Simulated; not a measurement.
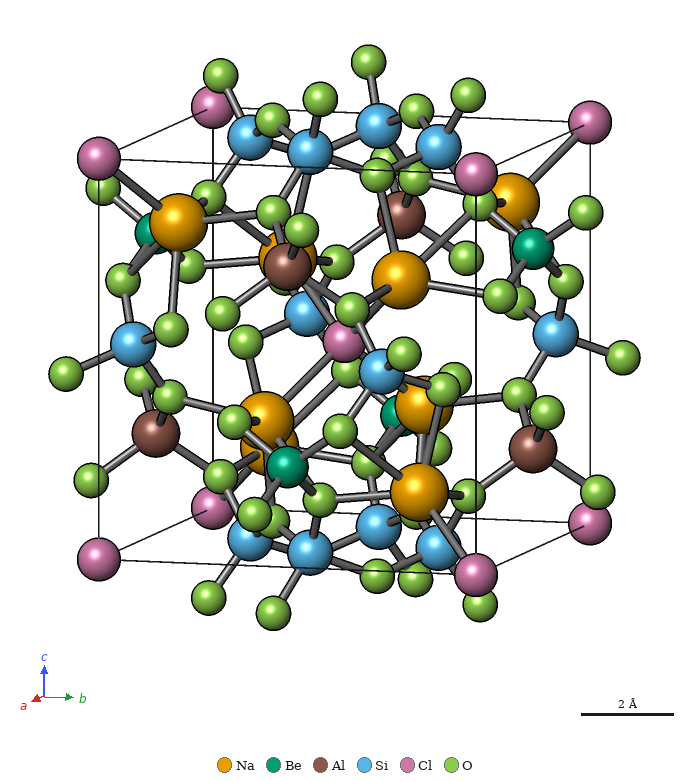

**Figure 1.** The structure as given in the input (ball-and-stick view of the cell 2 times as large as that of the calculation, set on its symmetry axes, seen slightly off an axis; bonded neighbours outside the cell are drawn too).

## Dielectric-response calculation, with input and output: Na4BeAlSi4ClO12

- system: Na4BeAlSi4ClO12 (23 atoms in the cell)
- method: DFT, PBE, plane-wave PAW, default files, scalar-relativistic, no spin polarisation

It belongs to a series of runs on one base structure; here: electronic dielectric tensor.

Input
```yaml
crystal:
  lattice:
    - [-4.32, 4.32, 4.4365]
    - [4.32, -4.32, 4.4365]
    - [4.32, 4.32, -4.4365]
  atoms:
    - { symbol: Na, position: [0.3754770662, 0.3314038647, 0.3479425035] }
    - { symbol: Na, position: [0.6685961353, 0.0165386389, 0.0440732015] }
    - { symbol: Na, position: [0.9834613611, 0.0275345626, 0.6520574965] }
    - { symbol: Na, position: [0.9724654374, 0.6245229338, 0.9559267985] }
    - { symbol: Be, position: [0.75, 0.25, 0.5] }
    - { symbol: Al, position: [0.25, 0.75, 0.5] }
    - { symbol: Si, position: [0.749618833, 0.5099773975, 0.2680399309] }
    - { symbol: Si, position: [0.4900226025, 0.7580625334, 0.2396414355] }
    - { symbol: Si, position: [0.2419374666, 0.4815789021, 0.7319600691] }
    - { symbol: Si, position: [0.5184210979, 0.250381167, 0.7603585645] }
    - { symbol: Cl, position: [0.0, 0.0, 0.0] }
    - { symbol: O, position: [0.570563914, 0.5887305366, 0.2835751926] }
    - { symbol: O, position: [0.4112694634, 0.694844656, 0.9818333774] }
    - { symbol: O, position: [0.305155344, 0.2869887214, 0.7164248074] }
    - { symbol: O, position: [0.7130112786, 0.429436086, 0.0181666226] }
    - { symbol: O, position: [0.6906842892, 0.9970284091, 0.3887572594] }
    - { symbol: O, position: [0.0029715909, 0.3917288503, 0.69365588] }
    - { symbol: O, position: [0.6082711497, 0.3019270298, 0.6112427406] }
    - { symbol: O, position: [0.6980729702, 0.3093157108, 0.30634412] }
    - { symbol: O, position: [0.2842900893, 0.5557728043, 0.565567161] }
    - { symbol: O, position: [0.4442271957, 0.0097943567, 0.7285172849] }
    - { symbol: O, position: [0.9902056433, 0.7187229283, 0.434432839] }
    - { symbol: O, position: [0.2812770717, 0.7157099107, 0.2714827151] }
kpoints:
  mp_grid: { grid: [3, 3, 3] }
scf:
  occupations: { method: fixed }
hamiltonian:
  xc: pbe
  pseudopotentials: { kind: paw }
output:
  forces: true
dielectric:
  field_mesh: kpoints
```

Launch command:
```bash
dft run input.yaml --threads 1 --pin off --max-ram 3072MiB --backend cpu --events-out ev --progress --plain --runs-dir out
```

Log
```
Engine: dft, x86_64-unknown-linux-gnu
Pseudopotentials: kind: paw
Pseudopotential: Na, paw, valence charge 9, recommended cutoff 420 eV (normal), Na.paw
Pseudopotential: Be, paw, valence charge 2, recommended cutoff 420 eV (normal), Be.paw
Pseudopotential: Al, paw, valence charge 3, recommended cutoff 420 eV (normal), Al.paw
Pseudopotential: Si, paw, valence charge 4, recommended cutoff 420 eV (normal), Si.paw
Pseudopotential: Cl, paw, valence charge 7, recommended cutoff 420 eV (normal), Cl.paw
Pseudopotential: O, paw, valence charge 6, recommended cutoff 420 eV (normal), O.paw
Functional definition: PBE
  parameter kappa = 0.804
  parameter beta = 0.06672455060314922
  exchange = pbe_x(kappa = kappa, mu = beta*pi^2/3)
  correlation = pbe_c(beta = beta)
Crystal: 23 atoms, lattice volume = 331.183 Å³
Basis set: ecut = 420 eV, 6475 PW (Γ), exchange–correlation on 108×108×108 points (8 copies of the dense FFT grid, shifted against one another)
Bands: 91, of which v1, the nominal top of the filled ones, is band 68 counted from 1 (67 counted from 0)
Symmetry: 4 space group operations
k-points: 14 of 27 (irreducible under 1 space group operation, time reversal used)
Non-local potential: Na, projectors of the file, l = 0: 3, l = 1: 2, l = 2: 1
Non-local potential: Be, projectors of the file, l = 0: 2, l = 1: 2, l = 2: 1
Non-local potential: Al, projectors of the file, l = 0: 2, l = 1: 2, l = 2: 1
Non-local potential: Si, projectors of the file, l = 0: 2, l = 1: 2, l = 2: 2
Non-local potential: Cl, projectors of the file, l = 0: 2, l = 1: 2, l = 2: 2
Non-local potential: O, projectors of the file, l = 0: 2, l = 1: 2, l = 2: 1
PAW form: soft (Blöchl's): semilocal exchange-correlation on the pseudo side does not see the compensation charge
PAW one-centre angular grid: Na, 110 points (default); XC on 64 Gauss nodes
PAW one-centre angular grid: Be, 110 points (default); XC on 64 Gauss nodes
PAW one-centre angular grid: Al, 110 points (default); XC on 64 Gauss nodes
PAW one-centre angular grid: Si, 110 points (default); XC on 64 Gauss nodes
PAW one-centre angular grid: Cl, 110 points (default); XC on 64 Gauss nodes
PAW one-centre angular grid: O, 110 points (default); XC on 64 Gauss nodes
Initial density: superposition of atomic densities (neutral atoms: chi_scale 0, normalization atom), corrected by the library's trained network
Initial wavefunctions: pseudopotential atomic-orbital guess
Functional: x = pbe(κ = 0.804, μ = 0.2195149727645171), c = pbe(β = 0.06672455060314922)
SCF iter   1: F=—  HF=-17038.128101 eV  |F-HF|=—  |Δ(HF+E_count)|=         —  Δρ=1.27e-3  dr2=5.47e-3  ethr=1.77e-3  ⟨swp⟩=4.1  Hψ=4823  notcnv=0  defer=279
preconditioner: auto → Resta (q_TF=auto, 2.352 Å⁻¹)  ε∞=2.6  [insulator: Δε(μ)=4.739 eV  Ē_g=18.294 eV  n_scr=78 (ndim 8)  ℏωp=23.1 eV  f_vac=0.189  ε∞_Penn≈2.6]
SCF iter   2: F=—  HF=-17038.127103 eV  |F-HF|=—  |Δ(HF+E_count)|=   9.98e-4  Δρ=6.96e-4  dr2=9.87e-4  ethr=4.02e-6  ⟨swp⟩=2.1  Hψ=2452  notcnv=0  defer=294
SCF iter   3: F=—  HF=-17038.127938 eV  |F-HF|=—  |Δ(HF+E_count)|=   8.35e-4  Δρ=2.90e-4  dr2=2.82e-4  ethr=7.26e-7  ⟨swp⟩=2.0  Hψ=1561  notcnv=0  defer=293
SCF iter   4: F=—  HF=-17038.128240 eV  |F-HF|=—  |Δ(HF+E_count)|=   3.02e-4  Δρ=6.49e-5  dr2=1.52e-5  ethr=2.07e-7  ⟨swp⟩=2.0  Hψ=1619  notcnv=0  defer=293
SCF iter   5: F=—  HF=-17038.128245 eV  |F-HF|=—  |Δ(HF+E_count)|=   5.12e-6  Δρ=3.28e-5  dr2=2.91e-6  ethr=1.12e-8  ⟨swp⟩=2.0  Hψ=1996  notcnv=0  defer=243
SCF iter   6: F=—  HF=-17038.128122 eV  |F-HF|=—  |Δ(HF+E_count)|=   1.23e-4  Δρ=1.14e-5  dr2=3.59e-7  ethr=2.14e-9  ⟨swp⟩=2.0  Hψ=1940  notcnv=0  defer=234
SCF iter   7: F=—  HF=-17038.128122 eV  |F-HF|=—  |Δ(HF+E_count)|=   2.05e-7  Δρ=6.56e-6  dr2=1.20e-7  ethr=2.64e-10  ⟨swp⟩=2.2  Hψ=1820  notcnv=0  defer=234
SCF iter   8: F=—  HF=-17038.128122 eV  |F-HF|=—  |Δ(HF+E_count)|=   1.71e-8  Δρ=1.24e-6  dr2=4.56e-9  ethr=8.83e-11  ⟨swp⟩=2.0  Hψ=1717  notcnv=0  defer=234
SCF iter   9: F=—  HF=-17038.128122 eV  |F-HF|=—  |Δ(HF+E_count)|=   7.54e-9  Δρ=2.98e-7  dr2=2.73e-10  ethr=3.35e-12  ⟨swp⟩=2.9  Hψ=1968  notcnv=0  defer=234
SCF iter  10: F=-17038.128122 eV  HF=-17038.128122 eV  |F-HF|=1.46e-11  |Δ(HF+E_count)|=  4.62e-10  Δρ=5.90e-8  dr2=1.23e-11  ethr=1.00e-12  ⟨swp⟩=16.8  Hψ=7745  notcnv=0
SCF 1 converged in 10 iterations: F = -17038.128122 eV  dr2 = 1.23e-11
  greatest PAW one-centre occupation: 0.999 electrons in one spin orbital (limit 2), on the Na atom at site 3 (counted from 0), in its partial waves of l = 0
```

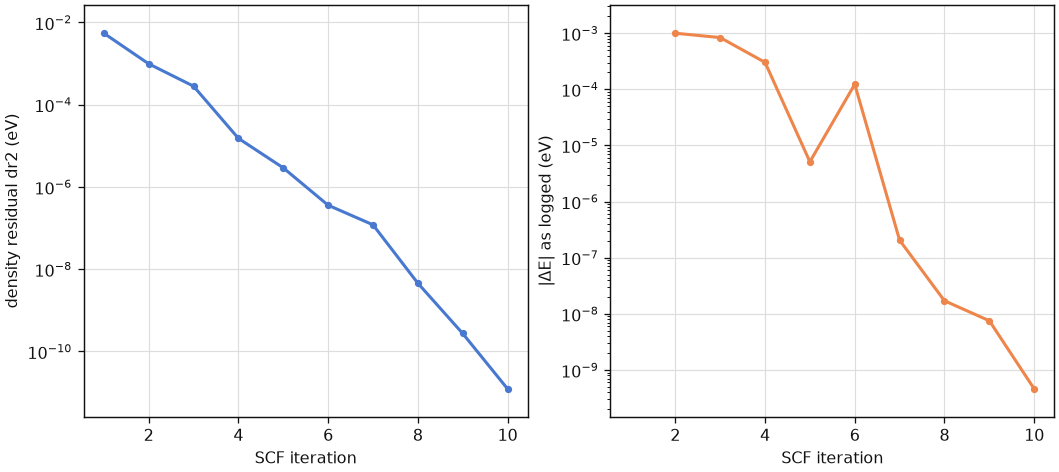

**Figure 2.** Convergence of the self-consistent field: density residual dr2 and size of the energy change against the SCF iteration. The residual falls at every step.

```
NSCF: frozen V_eff on 11 k-points
DFPT response loops at Γ: preconditioner auto → none (the input reference at scf.mixing.eps_inf says where Resta's filter doesn't serve); β = 0.50; Broyden in place of MSR1
SCF converged after 10 iterations
Free energy (F): -17038.128122 eV
Harris-Foulkes:  -17038.128122 eV  (|F-HF|=1.46e-11)
Internal energy: -17038.128122 eV  (E = F + TS)
E sigma→0 (E₀):  -17038.128122 eV
Fermi energy:    2.003987 eV
--- Per-component energies (eV) ---
  E_band       = -1249.487560
  E_kinetic    = 3013.157922
  E_local      = -11847.269302  (includes V_loc(G=0)·N_el)
  E_nonlocal   = 1176.792916
  E_hartree    = 4363.083466
  E_xc         = -1442.895432
  E_vxc        = -1707.518207  (∫ρ·V_xc dr)
  E_paw        = -6196.885017  (= ΣΔE_a)
  E_vpaw       = -610.848472  (= ΣTr[D̂ρ^β])
  E_aug_tail   = 0.030783  (compensation charges beyond the density's cutoff)
  E_ewald      = -6104.143458
  E_smearing   = -0.000000  (= −TS)
  E_closure    = -0.000000  (closes the sum)
  Σ components = -17038.128122   (vs F -17038.128122, Δ=0.00e0)
--- Forces (eV/Å), atoms counted from 1 ---
  atom   1  Na    -0.00079614    -0.00037935     0.00002129
  atom   2  Na    -0.00037935     0.00079614    -0.00002129
  atom   3  Na     0.00079614     0.00037935     0.00002129
  atom   4  Na     0.00037935    -0.00079614    -0.00002129
  atom   5  Be     0.00000000    -0.00000000    -0.00000000
  atom   6  Al     0.00000000     0.00000000    -0.00000000
  atom   7  Si     0.00179395    -0.00318855    -0.00866520
  atom   8  Si    -0.00318855    -0.00179395     0.00866520
  atom   9  Si    -0.00179395     0.00318855    -0.00866520
  atom  10  Si     0.00318855     0.00179395     0.00866520
  atom  11  Cl     0.00000000     0.00000000     0.00000000
  atom  12  O     -0.00361216    -0.00340986    -0.00709093
  atom  13  O     -0.00340986     0.00361216     0.00709093
  atom  14  O      0.00361216     0.00340986    -0.00709093
  atom  15  O      0.00340986    -0.00361216     0.00709093
  atom  16  O      0.00350115     0.00116812     0.00006038
  atom  17  O      0.00116812    -0.00350115    -0.00006038
  atom  18  O     -0.00350115    -0.00116812     0.00006038
  atom  19  O     -0.00116812     0.00350115    -0.00006038
  atom  20  O      0.00722070    -0.01139139     0.00934237
  atom  21  O     -0.01139139    -0.00722070    -0.00934237
  atom  22  O     -0.00722070     0.01139139     0.00934237
  atom  23  O      0.01139139     0.00722070    -0.00934237
  max |Σ_I F_I| component: 3.47e-18 eV/Å
--- Band table (eV; the first three rows and the last of 14) ---
  k-point 0: bands = ["-46.5825", "-46.5823", "-46.5823", "-46.5823", "-18.5584", "-18.5584", "-18.5483", "-18.5446", "-18.5237", "-18.5209", "-18.5207", "-18.5206", "-18.5206", "-18.5043", "-18.5043", "-18.4981", "-17.0384", "-16.3564", "-16.3564", "-15.5916", "-15.2998", "-15.2797", "-14.9510", "-14.9510", "-14.6762", "-14.3143", "-14.2874", "-14.2874", "-10.2839", "-5.7265", "-4.8852", "-4.8852", "-3.9697", "-3.4287", "-2.7535", "-2.5615", "-2.5615", "-2.4516", "-1.9046", "-1.9046", "-1.7885", "-1.1759", "-0.9100", "-0.9100", "-0.7602", "-0.6032", "-0.3483", "-0.2689", "0.1655", "0.1655", "0.2948", "0.4496", "0.4496", "0.7290", "0.8270", "0.8270", "0.9452", "0.9803", "1.2013", "1.3381", "1.3381", "1.3638", "1.5034", "1.6274", "1.6274", "1.8860", "1.9285", "1.9285", "6.7773", "10.2704", "10.2704", "10.2863", "10.4765", "10.5645", "10.6259", "10.6259", "10.7428", "10.8756", "10.8756", "11.0305", "11.6537", "11.6537", "11.7144", "11.7517", "12.4267", "12.7526", "12.7957", "12.7957", "13.2834", "13.5596", "13.7273"]
  k-point 1: bands = ["-46.5824", "-46.5823", "-46.5823", "-46.5823", "-18.5627", "-18.5582", "-18.5439", "-18.5434", "-18.5261", "-18.5219", "-18.5213", "-18.5196", "-18.5156", "-18.5078", "-18.5056", "-18.4982", "-16.9782", "-16.4480", "-16.3652", "-15.5871", "-15.3194", "-15.2479", "-14.9698", "-14.8990", "-14.7125", "-14.3599", "-14.2469", "-14.2393", "-10.2839", "-5.7700", "-5.1810", "-4.8849", "-3.5376", "-3.4591", "-2.9892", "-2.5889", "-2.5211", "-2.2208", "-1.8174", "-1.8021", "-1.7098", "-1.3735", "-0.9288", "-0.8266", "-0.6217", "-0.5770", "-0.4164", "-0.1910", "-0.0811", "0.1276", "0.2278", "0.4435", "0.5631", "0.6947", "0.7565", "0.8559", "0.9248", "1.0562", "1.1818", "1.2680", "1.3166", "1.4115", "1.4409", "1.5270", "1.6233", "1.7793", "1.9325", "1.9761", "7.5585", "9.1435", "9.7994", "10.0557", "10.2228", "10.3595", "10.4463", "10.6823", "10.7953", "11.0406", "11.2997", "11.3875", "11.7243", "11.9864", "12.0220", "12.3105", "12.6183", "12.7533", "12.8866", "13.0817", "13.2191", "13.4871", "13.5634"]
  k-point 2: bands = ["-46.5824", "-46.5823", "-46.5823", "-46.5823", "-18.5601", "-18.5534", "-18.5513", "-18.5450", "-18.5258", "-18.5221", "-18.5208", "-18.5193", "-18.5169", "-18.5069", "-18.5044", "-18.4983", "-16.9896", "-16.4081", "-16.3710", "-15.5884", "-15.4449", "-15.1575", "-14.9469", "-14.9300", "-14.6761", "-14.3376", "-14.2816", "-14.2412", "-10.2839", "-5.8129", "-5.0500", "-4.9439", "-3.6540", "-3.4685", "-2.8805", "-2.4974", "-2.4426", "-2.3613", "-1.9417", "-1.8185", "-1.7015", "-1.2512", "-0.9512", "-0.7537", "-0.6899", "-0.6145", "-0.3939", "-0.1431", "-0.1212", "0.1278", "0.2477", "0.4258", "0.5195", "0.6617", "0.7704", "0.8576", "0.9505", "1.1209", "1.2232", "1.2597", "1.3262", "1.3710", "1.4314", "1.5125", "1.5519", "1.8336", "1.9399", "1.9679", "7.5421", "9.1422", "9.8668", "9.9481", "10.2304", "10.3181", "10.3993", "10.7822", "10.8793", "11.0680", "11.2588", "11.4854", "11.6526", "11.8889", "12.1104", "12.3367", "12.4982", "12.7964", "13.0061", "13.1555", "13.2279", "13.4072", "13.6610"]
  k-point 13: bands = ["-46.5824", "-46.5824", "-46.5823", "-46.5823", "-18.5708", "-18.5506", "-18.5442", "-18.5430", "-18.5271", "-18.5236", "-18.5210", "-18.5197", "-18.5151", "-18.5071", "-18.5046", "-18.4988", "-16.9508", "-16.4250", "-16.3857", "-15.5986", "-15.5554", "-15.0335", "-14.9414", "-14.9114", "-14.7757", "-14.2979", "-14.2757", "-14.2035", "-10.2839", "-5.9446", "-5.0859", "-5.0093", "-3.5132", "-3.4627", "-2.8202", "-2.4469", "-2.3496", "-2.2735", "-1.9399", "-1.8860", "-1.6750", "-1.2496", "-0.8487", "-0.7313", "-0.6022", "-0.5417", "-0.4020", "-0.2321", "-0.1123", "-0.0775", "0.2490", "0.4294", "0.5029", "0.6025", "0.7488", "0.8361", "0.9619", "1.0681", "1.1775", "1.2387", "1.2641", "1.3539", "1.3819", "1.5117", "1.5671", "1.7878", "1.9859", "2.0040", "8.1664", "9.1156", "9.2329", "9.6340", "9.8229", "10.0618", "11.0686", "11.1663", "11.2075", "11.2699", "11.4006", "11.4984", "11.8239", "12.0826", "12.2117", "12.3721", "12.5752", "12.6358", "12.8149", "12.8898", "13.1935", "13.2810", "13.4271"]
--- Dielectric response (ions clamped): 2 representative field directions + reference, on 14 of 27 k-points (Σ response iterations 22) ---
  k mesh reduced under 1 symmetry operation, with k and −k counted as one. Each operation leaves every solved perturbation unchanged. A smaller set is not considered because the run solves the response to a homogeneous field
  ε∞ (high-frequency dielectric tensor):
        2.338807    -0.000000    -0.000000
        0.000000     2.338807     0.000000
       -0.000000    -0.000000     2.348702
  Born effective charges Z* (e; rows j = field, columns β = displacement):
    site 0:
         1.03256    0.00922   -0.04725
         0.00462    1.04310   -0.00222
        -0.05897   -0.00102    1.06676
    site 1:
         1.04310   -0.00462    0.00222
        -0.00922    1.03256   -0.04725
         0.00102   -0.05897    1.06676
    site 2:
         1.03256    0.00922    0.04725
         0.00462    1.04310    0.00222
         0.05897    0.00102    1.06676
    site 3:
         1.04310   -0.00462   -0.00222
        -0.00922    1.03256    0.04725
        -0.00102    0.05897    1.06676
    site 4:
         1.90580   -0.14646   -0.00000
         0.14646    1.90580    0.00000
        -0.00000   -0.00000    2.13780
    site 5:
         2.48301    0.24696   -0.00000
        -0.24696    2.48301   -0.00000
        -0.00000    0.00000    2.96508
    site 6:
         2.93077   -0.03675   -0.20626
         0.03536    3.28639    0.04244
         0.24791    0.00946    2.84137
    site 7:
         3.28639   -0.03536   -0.04244
         0.03675    2.93077   -0.20626
        -0.00946    0.24791    2.84137
    site 8:
         2.93077   -0.03675    0.20626
         0.03536    3.28639   -0.04244
        -0.24791   -0.00946    2.84137
    site 9:
         3.28639   -0.03536    0.04244
         0.03675    2.93077    0.20626
         0.00946   -0.24791    2.84137
    site 10:
        -0.98452   -0.00114   -0.00000
         0.00114   -0.98452   -0.00000
        -0.00000   -0.00000   -1.00820
    site 11:
        -1.87300    0.87360    0.03485
         0.84740   -2.01968    0.10582
        -0.03538    0.04717   -1.18851
    site 12:
        -2.01968   -0.84740   -0.10582
        -0.87360   -1.87300    0.03485
        -0.04717   -0.03538   -1.18851
    site 13:
        -1.87300    0.87360   -0.03485
         0.84740   -2.01968   -0.10582
         0.03538   -0.04717   -1.18851
    site 14:
        -2.01968   -0.84740    0.10582
        -0.87360   -1.87300   -0.03485
         0.04717    0.03538   -1.18851
    site 15:
        -1.80941   -0.01495   -0.64580
        -0.04394   -1.23001   -0.05278
        -0.59652   -0.12027   -1.85632
    site 16:
        -1.23001    0.04394    0.05278
         0.01495   -1.80941   -0.64580
         0.12027   -0.59652   -1.85632
    site 17:
        -1.80941   -0.01495    0.64580
        -0.04394   -1.23001    0.05278
         0.59652    0.12027   -1.85632
    site 18:
        -1.23001    0.04394   -0.05278
         0.01495   -1.80941    0.64580
        -0.12027    0.59652   -1.85632
    site 19:
        -1.27560   -0.00206    0.08523
         0.03530   -1.78726    0.69969
         0.12521    0.63521   -1.88696
    site 20:
        -1.78726   -0.03530   -0.69969
         0.00206   -1.27560    0.08523
        -0.63521    0.12521   -1.88696
    site 21:
        -1.27560   -0.00206   -0.08523
         0.03530   -1.78726   -0.69969
        -0.12521   -0.63521   -1.88696
    site 22:
        -1.78726   -0.03530    0.69969
         0.00206   -1.27560   -0.08523
         0.63521   -0.12521   -1.88696
  Z* charge neutrality: 4.209e-5 e pre-enforcement
  k-mesh period / interband length: 22.7 Å / 1.06 Å = 21.42 at k = (0.0000, 0.0000, 0.0000), direct gap 4.849 eV — 14 or more, which is no proof of convergence
```

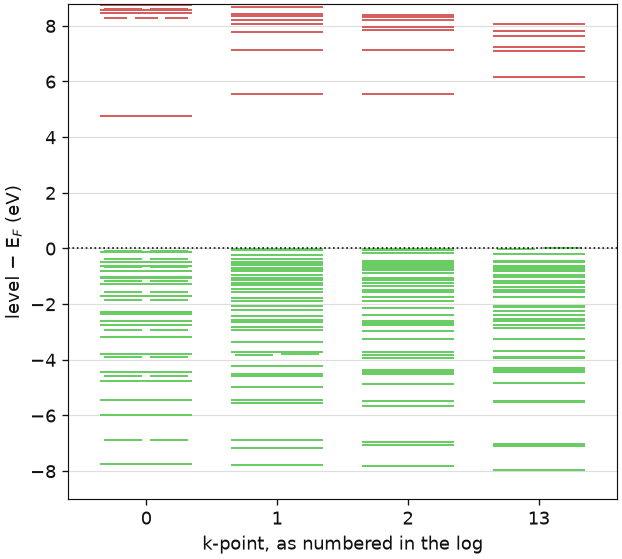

**Figure 3.** Kohn–Sham levels near the Fermi level (dotted) at the few k-points that the log prints; levels within 0.02 eV of each other stand side by side. Among these points the highest filled and lowest empty levels are 4.77 eV apart, which is the gap on the mesh.

Summary

- outcome: converged
- space group (tolerance 0.01 Å): I-4 (82)
- electrons treated: 136
- free energy: −17038.1281 eV
- Fermi energy: 2.004 eV
- gap on the k-point mesh: 4.77 eV
- largest force (length of the vector): 0.016 eV/Å
- ε∞ (xx, yy, zz): 2.34, 2.34, 2.35
- Born charges (mean of the diagonal): all 4 Si atoms (3.02 e); Al6 (2.64 e); Be5 (1.98 e); O12, O13, O14, O15 (−1.69 e); O20, O21, O22, O23 (−1.65 e); O16, O17, O18, O19 (−1.63 e), among others
- hardware: 1 thread of Intel Xeon (Emerald Rapids), 16 GiB of memory available, shared host
- wall time: 3.6 min
- peak memory: 1.8 GiB
